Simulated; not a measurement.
# The crystal structure of Cs₂ZrF₆

Cs₂ZrF₆, trigonal, space group P3̄m1 (No. 164), a = 6.403 Å and c = 4.975 Å. Cell and atoms were relaxed with r²SCAN.

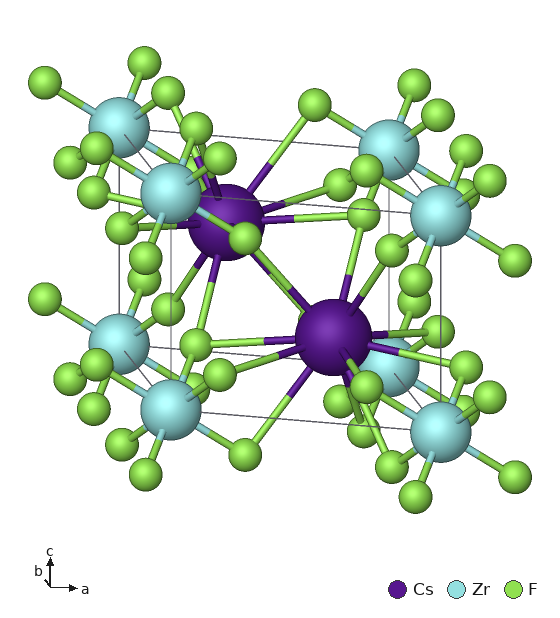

The frame is the conventional cell. Atoms beyond the cell are drawn where they complete the neighbours of those inside.

## Questions

1. How many F atoms surround each Cs, and how are they arranged?
2. How many F atoms surround each Zr, and how are they arranged?

## Answers

1. Twelve F, at the corners of a distorted anticuboctahedron, three at 3.10 Å and nine at 3.23–3.30 Å.
2. Six F, at the corners of an octahedron, 2.02 Å away.

Whether Cs₂ZrF₆ takes this structure at room conditions isn't tested here.

Cost of the run (cell relaxation, r2SCAN, Cs2ZrF6, 9 atoms, k-mesh 5×5×6, cutoff 500 eV): 89 s of wall time on 1 thread of Arm Neoverse V1, shared host.
